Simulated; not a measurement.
# Zn on the Cd site in Cd₂P₃I: how the atoms around it move

Zn on the Cd site in Cd₂P₃I, a crystal with space group C2/c: charge state −1, in a supercell of 24 atoms whose total spin moment was set to 1 μB. The atoms were relaxed with PBEsol.

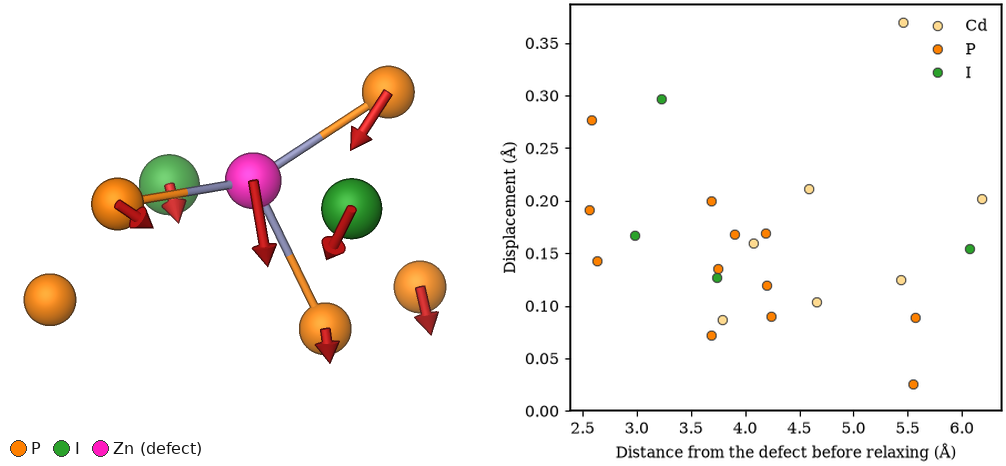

Left: the surroundings of the defect before relaxing, with arrows 4 times as long as the displacements. Right: how far each other atom moves.

The nearest neighbours of the Zn atom are three P. Their distance from it shrinks from 2.59 to 2.45 Å on average. Zn itself leaves the site's centre by 0.35 Å. The largest displacement of another atom is 0.37 Å; beyond 3.7 Å, half the shortest distance between a defect and its periodic image, no atom moves by more than 0.37 Å.

Run time: 72 s on 8 threads of Arm Neoverse V1, shared host (relaxation of atoms, PBEsol, spin-polarised, ZnCd7P12I4, 24 atoms, charge -1, k-mesh 1×1×1, cutoff 420 eV).
